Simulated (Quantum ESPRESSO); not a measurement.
# Monolayer T-SnS2, strain -2 %: surface electronic structure, part 3 of 3

How far below the vacuum do the levels of monolayer T-SnS2, strain -2 % lie, and where along the normal do they sit? Spin–orbit coupling is left out of the bands unless a step names it.

Quantum ESPRESSO 7.5; DFT, PBEsol, plane waves, ultrasoft GBRV pseudopotentials, scalar-relativistic.

So far, gap on the k-mesh (eV): step 2 (relaxation) 1.48; step 3 (self-consistent run) 1.47.

## Step 5: Bands by layer

The bands are solved at chosen points on the fixed potential, and their plane-wave coefficients give each state's share by layer.

bands.in reads:

```
&control
  calculation = 'bands'
  prefix = 'pes'
  outdir = './tmp'
  pseudo_dir = './pp'
  verbosity = 'high'
/
&system
  ibrav = 0
  nat = 3
  ntyp = 2
  ecutwfc = 40.0
  ecutrho = 200.0
  occupations = 'smearing'
  nbnd = 21
  smearing = 'fd'
  degauss = 0.00147
/
&electrons
  conv_thr = 1.8e-08
  mixing_beta = 0.3
  electron_maxstep = 120
  mixing_mode = 'local-TF'
  diago_full_acc = .true.
/
ATOMIC_SPECIES
S 32.0600 s_pbesol_v1.4.uspp.F.UPF
Sn 118.7100 sn_pbesol_v1.4.uspp.F.UPF
CELL_PARAMETERS angstrom
 3.566219930 0.000000000 0.000000000
 -1.783109960 3.088435610 0.000000000
 0.000000000 0.000000000 17.933999360
ATOMIC_POSITIONS crystal
S 0.333333330 0.666666670 0.583549170
Sn 0.000000000 0.000000000 0.500000000
S 0.666666670 0.333333330 0.416450830
K_POINTS crystal
48
 0.33333333 0.33333333 0.00000000 1
 0.31666667 0.31666667 0.00000000 1
 0.30000000 0.30000000 0.00000000 1
 0.28333333 0.28333333 0.00000000 1
 0.26666667 0.26666667 0.00000000 1
 0.25000000 0.25000000 0.00000000 1
 ! [... 40 more points ...]
 0.36666667 0.26666667 0.00000000 1
 0.35000000 0.30000000 0.00000000 1
```

Command:

```
> OMP_NUM_THREADS=1 mpirun -n 4 pw.x -nk 4 -in bands.in > bands.out
```

Log:

```text
[banner, memory and clock lines left out]
Program PWSCF v.7.5 starts

          URL

     Atomic positions and unit cell read from directory:
     ./tmp/pes.save/

     Message from routine setup:
     using ibrav=0 with symmetry is DISCOURAGED, use correct ibrav instead

     G-vector sticks info

     bravais-lattice index     =            0
     lattice parameter (alat)  =       6.7392  a.u.
     unit-cell volume          =    1332.9702 (a.u.)^3
     number of atoms/cell      =            3
     number of atomic types    =            2
     number of electrons       =        26.00
     number of Kohn-Sham states=           21
     kinetic-energy cutoff     =      40.0000  Ry
     charge density cutoff     =     200.0000  Ry
     Exchange-correlation= SLA  PW   PSX  PSC
                           (   1   4  10   8   0   0   0)

     celldm(1)=   6.739179  celldm(2)=   0.000000  celldm(3)=   0.000000
     celldm(4)=   0.000000  celldm(5)=   0.000000  celldm(6)=   0.000000

     crystal axes: (cart. coord. in units of alat)
               a(1) = (   1.000000   0.000000   0.000000 )
               a(2) = (  -0.500000   0.866025   0.000000 )
               a(3) = (   0.000000   0.000000   5.028854 )

     reciprocal axes: (cart. coord. in units 2 pi/alat)
               b(1) = (  1.000000  0.577351 -0.000000 )
               b(2) = (  0.000000  1.154701  0.000000 )
               b(3) = (  0.000000 -0.000000  0.198852 )

     PseudoPot. # 1 for S  read from file:
     ./pp/s_pbesol_v1.4.uspp.F.UPF
     Pseudo is Ultrasoft + core correction, Zval =  6.0
     Generated by new atomic code, or converted to UPF format
     Using radial grid of  907 points,  6 beta functions with:
                l(1) =   0
                l(2) =   0
                l(3) =   1
                l(4) =   1
                l(5) =   2
                l(6) =   2
     Q(r) pseudized with  8 coefficients,  rinner =    1.300   1.300   1.300
                                                       1.300   1.300

     PseudoPot. # 2 for Sn read from file:
     ./pp/sn_pbesol_v1.4.uspp.F.UPF
     Pseudo is Ultrasoft + core correction, Zval = 14.0
     Generated by new atomic code, or converted to UPF format
     Using radial grid of  891 points,  6 beta functions with:
                l(1) =   0
                l(2) =   0
                l(3) =   1
                l(4) =   1
                l(5) =   2
                l(6) =   2
     Q(r) pseudized with  8 coefficients,  rinner =    1.350   1.350   1.350
                                                       1.350   1.350

     atomic species   valence    mass     pseudopotential
     S                 6.00    32.06000     S ( 1.00)
     Sn               14.00   118.71000     Sn( 1.00)

     12 Sym. Ops., with inversion, found

                                    s                        frac. trans.

      isym =  1     identity

 cryst.   s( 1) = (     1          0          0      )
                  (     0          1          0      )
                  (     0          0          1      )

 cart.    s( 1) = (  1.0000000  0.0000000  0.0000000 )
                  (  0.0000000  1.0000000  0.0000000 )
                  (  0.0000000  0.0000000  1.0000000 )

      isym =  2     180 deg rotation - cart. axis [1,0,0]

 cryst.   s( 2) = (     1          0          0      )
                  (    -1         -1          0      )
                  (     0          0         -1      )

 cart.    s( 2) = (  1.0000000 -0.0000000  0.0000000 )
                  (  0.0000000 -1.0000000  0.0000000 )
                  (  0.0000000  0.0000000 -1.0000000 )

      isym =  3     120 deg rotation - cryst. axis [0,0,1]

 cryst.   s( 3) = (     0          1          0      )
                  (    -1         -1          0      )
                  (     0          0          1      )

 cart.    s( 3) = ( -0.5000000 -0.8660258  0.0000000 )
                  (  0.8660250 -0.5000000  0.0000000 )
                  (  0.0000000  0.0000000  1.0000000 )

      isym =  4     120 deg rotation - cryst. axis [0,0,-1]

 cryst.   s( 4) = (    -1         -1          0      )
                  (     1          0          0      )
                  (     0          0          1      )

 cart.    s( 4) = ( -0.5000000  0.8660258  0.0000000 )
                  ( -0.8660250 -0.5000000  0.0000000 )
                  (  0.0000000  0.0000000  1.0000000 )

      isym =  5     180 deg rotation - cryst. axis [0,1,0]

 cryst.   s( 5) = (    -1         -1          0      )
[...]
cart.    s( 5) = ( -0.5000000 -0.8660258  0.0000000 )
[...]
isym =  6     180 deg rotation - cryst. axis [1,1,0]

 cryst.   s( 6) = (     0          1          0      )
[...]
cart.    s( 6) = ( -0.5000000  0.8660258  0.0000000 )
[...]
isym =  7     inversion

 cryst.   s( 7) = (    -1          0          0      )
[...]
cart.    s( 7) = ( -1.0000000 -0.0000000  0.0000000 )
[...]
isym =  8     inv. 180 deg rotation - cart. axis [1,0,0]

 cryst.   s( 8) = (    -1          0          0      )
[...]
cart.    s( 8) = ( -1.0000000  0.0000000  0.0000000 )
[...]
isym =  9     inv. 120 deg rotation - cryst. axis [0,0,1]

 cryst.   s( 9) = (     0         -1          0      )
[...]
cart.    s( 9) = (  0.5000000  0.8660258  0.0000000 )
[...]
isym = 10     inv. 120 deg rotation - cryst. axis [0,0,-1]

 cryst.   s(10) = (     1          1          0      )
[...]
cart.    s(10) = (  0.5000000 -0.8660258  0.0000000 )
[...]
isym = 11     inv. 180 deg rotation - cryst. axis [0,1,0]

 cryst.   s(11) = (     1          1          0      )
                  (     0         -1          0      )
                  (     0          0          1      )

 cart.    s(11) = (  0.5000000  0.8660258  0.0000000 )
                  (  0.8660250 -0.5000000  0.0000000 )
                  (  0.0000000  0.0000000  1.0000000 )

      isym = 12     inv. 180 deg rotation - cryst. axis [1,1,0]

 cryst.   s(12) = (     0         -1          0      )
                  (    -1          0          0      )
                  (     0          0          1      )

 cart.    s(12) = (  0.5000000 -0.8660258  0.0000000 )
                  ( -0.8660250 -0.5000000  0.0000000 )
                  (  0.0000000  0.0000000  1.0000000 )

   Cartesian axes

     site n.     atom                  positions (alat units)
         1        S      tau(   1) = (  -0.0000000   0.5773500   2.9345836  )
[...]
k(   10) = (   0.1833333   0.3175428   0.0000000), wk =   0.0416667
        k(   11) = (   0.1666667   0.2886753   0.0000000), wk =   0.0416667
        k(   12) = (   0.1500000   0.2598077   0.0000000), wk =   0.0416667
        k(   13) = (   0.1333333   0.2309402   0.0000000), wk =   0.0416667
        k(   14) = (   0.1166667   0.2020727   0.0000000), wk =   0.0416667
        k(   15) = (   0.1000000   0.1732052   0.0000000), wk =   0.0416667
        k(   16) = (   0.0833333   0.1443376   0.0000000), wk =   0.0416667
[...]
cryst. coord.
[...]
k(   41) = (   0.4666667   0.0666667   0.0000000), wk =   0.0416667
        k(   42) = (   0.4500000   0.1000000   0.0000000), wk =   0.0416667
        k(   43) = (   0.4333333   0.1333333   0.0000000), wk =   0.0416667
        k(   44) = (   0.4166667   0.1666667   0.0000000), wk =   0.0416667
        k(   45) = (   0.4000000   0.2000000   0.0000000), wk =   0.0416667
        k(   46) = (   0.3833333   0.2333333   0.0000000), wk =   0.0416667
        k(   47) = (   0.3666667   0.2666667   0.0000000), wk =   0.0416667
        k(   48) = (   0.3500000   0.3000000   0.0000000), wk =   0.0416667

     Dense  grid:    63645 G-vectors     FFT dimensions: (  32,  32, 160)

     Smooth grid:    45551 G-vectors     FFT dimensions: (  27,  27, 144)

     Dynamical RAM for                 wfc:       1.82 MB

     Dynamical RAM for     wfc (w. buffer):       1.82 MB

     Dynamical RAM for           str. fact:       1.94 MB

     Dynamical RAM for           local pot:       0.00 MB

     Dynamical RAM for          nlocal pot:       4.69 MB

     Dynamical RAM for                qrad:       2.27 MB

     Dynamical RAM for          rho,v,vnew:       6.66 MB

     Dynamical RAM for           G-vectors:       3.99 MB

     Dynamical RAM for          h,s,v(r/c):       0.08 MB

     Dynamical RAM for          <psi|beta>:       0.02 MB

     Dynamical RAM for                 psi:       3.65 MB

     Dynamical RAM for                hpsi:       3.65 MB

     Dynamical RAM for                spsi:       3.65 MB

     Dynamical RAM for      wfcinit/wfcrot:       3.66 MB

     Dynamical RAM for           addusdens:      46.37 MB

     The potential is recalculated from file :
     ./tmp/pes.save/charge-density

     negative rho (up, down):  4.417E-05 0.000E+00
     Starting wfcs are   17 randomized atomic wfcs +    4 random wfcs

     Band Structure Calculation
     Davidson diagonalization with overlap

     Computing kpt #:     1  of    12 on this pool

     Computing kpt #:     2  of    12 on this pool

     Computing kpt #:     3  of    12 on this pool

     Computing kpt #:     4  of    12 on this pool

     Computing kpt #:     5  of    12 on this pool

     Computing kpt #:     6  of    12 on this pool

     Computing kpt #:     7  of    12 on this pool

     Computing kpt #:     8  of    12 on this pool

     Computing kpt #:     9  of    12 on this pool

     Computing kpt #:    10  of    12 on this pool

     Computing kpt #:    11  of    12 on this pool

     Computing kpt #:    12  of    12 on this pool

     ethr =  6.92E-11,  avg # of iterations = 65.6

     End of band structure calculation

          k = 0.3333 0.5774 0.0000 (  5691 PWs)   bands (ev):

   -22.9769 -22.9769 -22.8707 -22.8707 -22.8293 -13.3694 -13.3694  -9.3053
    -6.0226  -6.0226  -5.6416  -3.0298  -3.0298   0.4625   3.7321   3.7321
     5.5129   6.5855   7.1824   7.1824   7.3424

          k = 0.3167 0.5485 0.0000 (  5689 PWs)   bands (ev):

   -22.9857 -22.9680 -22.8761 -22.8658 -22.8289 -13.4595 -13.3000  -9.2900
    -6.0946  -5.9987  -5.5491  -3.1127  -2.9487   0.4647   3.6614   3.7969
     5.4790   6.4890   7.0166   7.3156   7.3668

          k = 0.3000 0.5196 0.0000 (  5693 PWs)   bands (ev):

   -22.9933 -22.9597 -22.8811 -22.8627 -22.8278 -13.5799 -13.2444  -9.2400
    -6.2066  -5.9386  -5.3649  -3.2029  -2.8649   0.4761   3.5721   3.8709
     5.3969   6.3295   6.8030   7.3187   7.3982

          k = 0.2833 0.4907 0.0000 (  5695 PWs)   bands (ev):

   -22.9995 -22.9521 -22.8853 -22.8613 -22.8262 -13.7282 -13.2067  -9.1519
    -6.2905  -5.8517  -5.1515  -3.2920  -2.7854   0.5001   3.4799   3.9441
     5.2860   6.1769   6.5529   7.1789   7.4131

          k = 0.2667 0.4619 0.0000 (  5691 PWs)   bands (ev):

   -23.0041 -22.9454 -22.8889 -22.8614 -22.8248 -13.8994 -13.1900  -9.0265
    -6.3277  -5.7475  -4.9247  -3.3697  -2.7162   0.5368   3.3997   4.0067
     5.1582   6.0484   6.2792   6.9639   7.3588

          k = 0.2500 0.4330 0.0000 (  5673 PWs)   bands (ev):

   -23.0070 -22.9395 -22.8916 -22.8624 -22.8242 -14.0874 -13.1961  -8.8682
    -6.3115  -5.6356  -4.6909  -3.4247  -2.6621   0.5843   3.3432   4.0490
     5.0219   5.9482   5.9999   6.7263   7.1760

          k = 0.2333 0.4041 0.0000 (  5671 PWs)   bands (ev):

   -23.0081 -22.9346 -22.8935 -22.8638 -22.8248 -14.2855 -13.2250  -8.6835
    -6.2396  -5.5241  -4.4552  -3.4458  -2.6263   0.6397   3.3176   4.0621
     4.8811   5.7343   5.8736   6.4964   6.9090

          k = 0.2167 0.3753 0.0000 (  5689 PWs)   bands (ev):

   -23.0076 -22.9308 -22.8944 -22.8655 -22.8269 -14.4878 -13.2751  -8.4813
    -6.1126  -5.4177  -4.2221  -3.4243  -2.6100   0.7006   3.3247   4.0391
     4.7335   5.5035   5.8124   6.2961   6.6200

          k = 0.2000 0.3464 0.0000 (  5681 PWs)   bands (ev):

[...]
4.5722   5.3288   5.7339   6.1573   6.3361

          k = 0.1833 0.3175 0.0000 (  5677 PWs)   bands (ev):

[...]
4.3968   5.2224   5.6014   6.0693   6.1134

          k = 0.1667 0.2887 0.0000 (  5687 PWs)   bands (ev):

[...]
4.2252   5.1756   5.4257   5.8298   6.1428

          k = 0.1500 0.2598 0.0000 (  5699 PWs)   bands (ev):

[...]
4.0943   5.1511   5.2349   5.6417   6.1617

          k = 0.1333 0.2309 0.0000 (  5687 PWs)   bands (ev):

[...]
4.0360   5.0440   5.0700   5.5668   6.0496

          k = 0.1167 0.2021 0.0000 (  5691 PWs)   bands (ev):

[...]
4.0231   4.8603   4.8982   5.6247   5.8806

          k = 0.1000 0.1732 0.0000 (  5691 PWs)   bands (ev):

[...]
3.9970   4.6882   4.6949   5.7072   5.7580

          k = 0.0833 0.1443 0.0000 (  5683 PWs)   bands (ev):

[...]
3.9175   4.5170   4.5309   5.5424   5.9312

[...]
k = 0.4667 0.3464 0.0000 (  5706 PWs)   bands (ev):

[...]
3.9378   4.3458   7.3844   7.5834   7.9575

          k = 0.4500 0.3753 0.0000 (  5710 PWs)   bands (ev):

[...]
4.0514   4.2443   7.4217   7.6112   8.0602

          k = 0.4333 0.4041 0.0000 (  5694 PWs)   bands (ev):

[...]
4.1688   4.3770   7.4644   7.6301   8.0923

          k = 0.4167 0.4330 0.0000 (  5692 PWs)   bands (ev):

[...]
4.4044   4.6792   7.4976   7.6231   7.9669

          k = 0.4000 0.4619 0.0000 (  5694 PWs)   bands (ev):

   -23.0157 -22.9375 -22.8972 -22.8473 -22.8264 -13.6950 -13.2652  -9.1917
    -6.5124  -5.6279  -4.9283  -3.1440  -2.8440   0.3139   3.6488   3.7602
     4.7152   5.0646   7.4914   7.5698   7.7841

          k = 0.3833 0.4907 0.0000 (  5701 PWs)   bands (ev):

   -23.0060 -22.9473 -22.8906 -22.8530 -22.8274 -13.6149 -13.2627  -9.2269
    -6.3809  -5.8050  -5.1317  -3.1696  -2.8672   0.4030   3.6938   3.7339
     5.0393   5.5107   7.4082   7.4594   7.6358

          k = 0.3667 0.5196 0.0000 (  5701 PWs)   bands (ev):

   -22.9962 -22.9573 -22.8837 -22.8590 -22.8283 -13.5314 -13.2754  -9.2634
    -6.2374  -5.9304  -5.3482  -3.1507  -2.9053   0.4468   3.6710   3.7732
     5.3064   5.9831   7.3024   7.3066   7.5239

          k = 0.3500 0.5485 0.0000 (  5691 PWs)   bands (ev):

   -22.9864 -22.9674 -22.8769 -22.8650 -22.8290 -13.4481 -13.3092  -9.2931
    -6.0968  -6.0020  -5.5443  -3.1003  -2.9597   0.4610   3.6868   3.7717
     5.4661   6.4055   7.1662   7.2510   7.4058

     XML data file, pseudopotentials, collected wavefunctions

                                        0.00s GPU  (     747 calls)
```

Run time: 27 s. Hardware: 4 MPI ranks of Arm Neoverse V2, shared host; 1.8 min of CPU time.

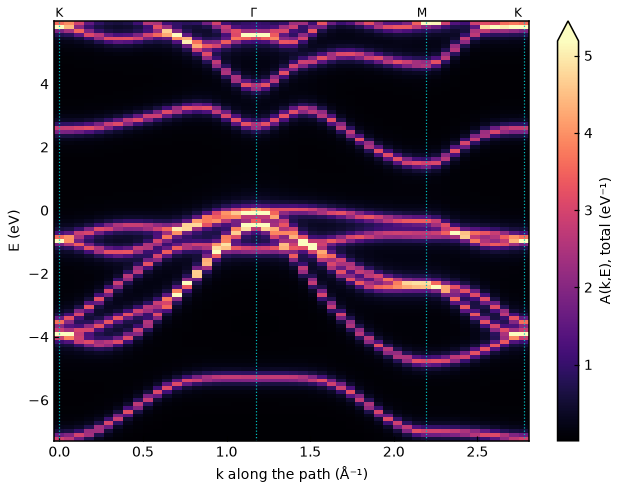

A(k,E), total over k along the path and E. Zero: valence-band maximum.

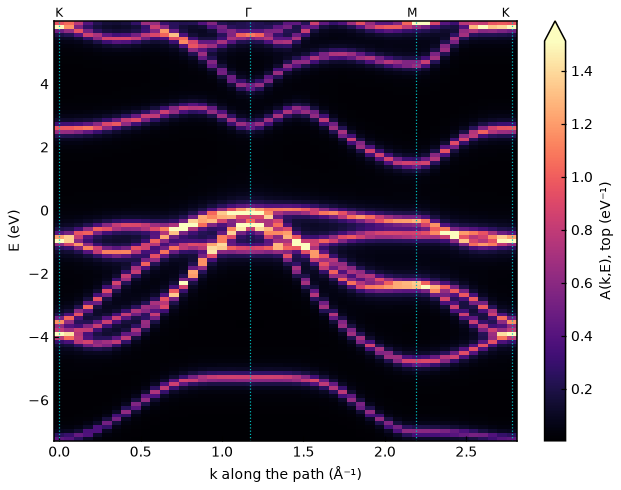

A(k,E), top over k along the path and E. Zero: valence-band maximum.

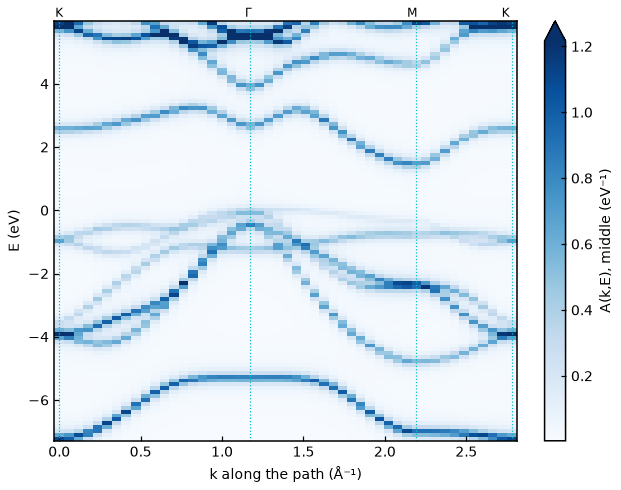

A(k,E), middle over k along the path and E. Zero: valence-band maximum.

Peaks of A(k,E) at the labelled points: for each region the eleven nearest the zero at most, each over 6 % of that point's highest, and the highest may be left out; weight and spread sum the levels within three half widths or 0.3 eV, so near peaks share levels. Peaks of the spectral function, the first 40 of 63 rows:

| point | weight on | E (eV) | A (1/eV) | weight near the peak | rms spread of levels (eV) |
| --- | --- | --- | --- | --- | --- |
| K | total | -7.21 | 3.168 | 1 | 0 |
| K | total | -3.91 | 6.547 | 2 | 0 |
| K | total | -3.55 | 3.583 | 1 | 0 |
| K | total | -0.93 | 6.37 | 2 | 0 |
| K | total | 2.57 | 3.194 | 1 | 0 |
| K | total | 5.83 | 6.346 | 2 | 0 |
| K | top | -7.21 | 0.462 | 0.145 | 0 |
| K | top | -3.91 | 1.767 | 0.536 | 0 |
| K | top | -3.55 | 1.148 | 0.328 | 0 |
| K | top | -0.93 | 2.164 | 0.68 | 0 |
| K | top | 2.57 | 1.107 | 0.347 | 0 |
| K | top | 5.83 | 1.679 | 0.529 | 0 |
| K | middle | -7.21 | 1.19 | 0.376 | 0 |
| K | middle | -3.91 | 1.552 | 0.486 | 0 |
| K | middle | -3.55 | 0.289 | 0.057 | 0 |
| K | middle | -0.93 | 0.745 | 0.234 | 0 |
| K | middle | 2.57 | 0.672 | 0.21 | 0 |
| K | middle | 5.83 | 2.018 | 0.636 | 0 |
| Γ | total | -5.31 | 3.182 | 1 | 0 |
| Γ | total | -1.25 | 3.336 | 1 | 0 |
| Γ | total | -0.47 | 6.758 | 2 | 0 |
| Γ | total | -0.05 | 6.704 | 2 | 0 |
| Γ | total | 2.67 | 3.232 | 1 | 0 |
| Γ | total | 3.91 | 3.239 | 1 | 0 |
| Γ | total | 5.53 | 6.465 | 2 | 0 |
| Γ | top | -5.31 | 0.99 | 0.311 | 0 |
| Γ | top | -1.25 | 1.023 | 0.307 | 0 |
| Γ | top | -0.47 | 2.054 | 0.605 | 0 |
| Γ | top | -0.05 | 2.213 | 0.664 | 0 |
| Γ | top | 2.67 | 0.646 | 0.199 | 0 |
| Γ | top | 3.91 | 0.635 | 0.195 | 0 |
| Γ | top | 5.53 | 1.111 | 0.339 | 0 |
| Γ | middle | -5.31 | 0.967 | 0.304 | 0 |
| Γ | middle | -1.25 | 0.503 | 0.152 | 0 |
| Γ | middle | -0.47 | 0.841 | 0.253 | 0 |
| Γ | middle | -0.07 | 0.595 | 0.172 | 0 |
| Γ | middle | 2.67 | 0.742 | 0.23 | 0 |
| Γ | middle | 3.91 | 0.759 | 0.234 | 0 |
| Γ | middle | 5.53 | 2.658 | 0.839 | 0 |
| M | total | -7.01 | 3.194 | 1 | 0 |

States with weight above 0.08 nearest the zero at K of the zone, within the window kept, -7.2 to 6.0 eV (levels that the program groups as degenerate share a row):

| E (eV) | weight, total | weight, top | weight, middle |
| --- | --- | --- | --- |
| -7.20 | 1.00 | 0.14 | 0.38 |
| -3.92 | 2.00 | 0.54 | 0.49 |
| -3.53 | 1.00 | 0.33 | 0.06 |
| -0.92 | 2.00 | 0.68 | 0.23 |
| 2.57 | 1.00 | 0.35 | 0.21 |
| 5.84 | 2.00 | 0.53 | 0.64 |

States with weight above 0.08 nearest the zero at Γ of the zone, within the window kept, -7.2 to 6.0 eV (levels that the program groups as degenerate share a row):

| E (eV) | weight, total | weight, top | weight, middle |
| --- | --- | --- | --- |
| -5.30 | 1.00 | 0.31 | 0.30 |
| -1.25 | 1.00 | 0.31 | 0.15 |
| -0.46 | 2.00 | 0.60 | 0.25 |
| -0.06 | 2.00 | 0.66 | 0.17 |
| 2.68 | 1.00 | 0.20 | 0.23 |
| 3.91 | 1.00 | 0.20 | 0.23 |
| 5.54 | 2.00 | 0.34 | 0.84 |

States with weight above 0.08 nearest the zero at M of the zone, within the window kept, -7.2 to 6.0 eV (levels that the program groups as degenerate share a row):

| E (eV) | weight, total | weight, top | weight, middle |
| --- | --- | --- | --- |
| -7.01 | 1.00 | 0.20 | 0.31 |
| -4.79 | 1.00 | 0.28 | 0.18 |
| -2.39 | 1.00 | 0.32 | 0.20 |
| -2.34 | 1.00 | 0.26 | 0.21 |
| -0.77 | 1.00 | 0.32 | 0.14 |
| -0.34 | 1.00 | 0.38 | 0.03 |
| 1.47 | 1.00 | 0.28 | 0.23 |
| 4.63 | 1.00 | 0.26 | 0.15 |
| 5.92 | 1.00 | 0.29 | 0.22 |

## Step 6: Results

```
ionisation potential          : 6.57 eV
electron affinity (Kohn–Sham) : 5.10 eV
```

**Reading.** The valence top of monolayer T-SnS2, strain -2 % lies 6.57 eV below the vacuum and the lowest empty level 5.10 eV. The gap on the path is indirect, from a point between Γ and M to M. The strain counts from the parent's lattice, not from this functional's own. Spin–orbit coupling is left out, which matters for the heavy atoms here. The affinity uses the Kohn–Sham gap, which is too small, so the true affinity is lower and the true ionisation potential usually higher.

[Logs are printed without paths, hosts, clocks, repeated set-up lines and the standing remarks that a program may print on its own settings, such as how far it seeks lower states.]

[Hosts, paths, dates, database ids (printed as entryN), source tags and the programs' standing remarks are cut or masked in the printed files.]

[Maps of the electrostatic potential energy from the unnamed code leave out the sawtooth potential of an applied field or a dipole correction, so their vacuum need not be flat; work functions include it.]
